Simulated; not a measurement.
# Ga₃Cl₇ seen along its three axes

Ga₃Cl₇ (space group Pna2₁, No. 33), a = 12.182 Å, b = 8.668 Å and c = 10.971 Å. The picture shows the structure after relaxing cell and atoms with PBEsol.

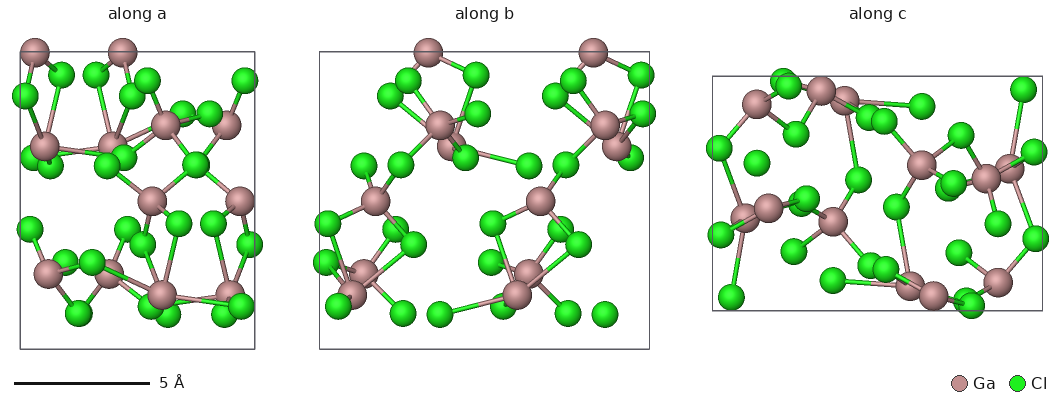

All three outlines are rectangles: b and c (8.67 by 10.97 Å) down a, a and c (12.18 by 10.97 Å) down b and a and b (12.18 by 8.67 Å) down c.

The structure is taken as given: this run doesn't tell whether it is the form that the compound takes at room conditions.

Cost of the run (cell relaxation, PBEsol, Ga3Cl7, 40 atoms, k-mesh 3×3×3, cutoff 420 eV): 8.4 min of wall time on 4 threads of Intel Xeon Gold 6455B (Sapphire Rapids), shared host.
